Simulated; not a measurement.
# Sr₂NiWO₆: exchange against distance

Sr₂NiWO₆ in the tetragonal space group I4/m, with a = 5.557 Å and c = 7.913 Å. The couplings belong to the antiferromagnetic state, computed with PBE+U (a plane-wave cutoff of 420 eV and 6 × 3 × 6 k-points for the magnetic cell of 20 atoms), with U = 6 eV on Ni d; the moments are 1.70 μB on Ni, counted near the atoms alone. They come from small turns of the moments, whose directions were held while everything else could respond. J is defined by E = −Σ J(ij) e(i)·e(j), with unit vectors along the moments and each pair counted twice, so positive values favour parallel moments.

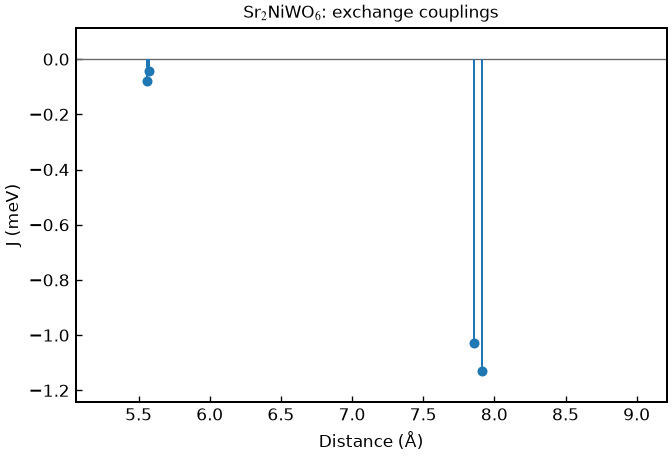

Pairs Ni–Ni at 7.91 Å (2 neighbours) have the strongest coupling: −1.13 meV, which favours antiparallel moments. That isn't the nearest pair: at 5.56 Å the coupling is −0.07 meV. No pair farther apart than 7.91 Å has more than a tenth of the largest coupling. As a check, the couplings were set against total energies of other collinear orders: the costliest of the three lies 13.6 meV a magnetic atom above this state in self-consistent runs, and 13.4 meV by the couplings. The measured Néel temperature is about 56 K (arXiv:2303.14370), though the pattern of that order isn't compared here.

Measured cost of the runs behind these results (PBE+U, spin-polarised, Sr2NiWO6, cutoff 420 eV), all on 4 threads of Arm Neoverse V2, shared host:

| run | atoms | k-mesh | wall time |
| --- | --- | --- | --- |
| SCF | 10 | 6×6×6 | 27 s |
| SCF | 20 | 6×6×3 | 43 s |
| SCF | 20 | 3×6×6 | 38 s |
| SCF, exchange couplings and bands, from a saved state | 20 | 6×3×6 | 23 min |

Each time is that of one step. Some steps read the files of earlier runs, which need not all be listed here.
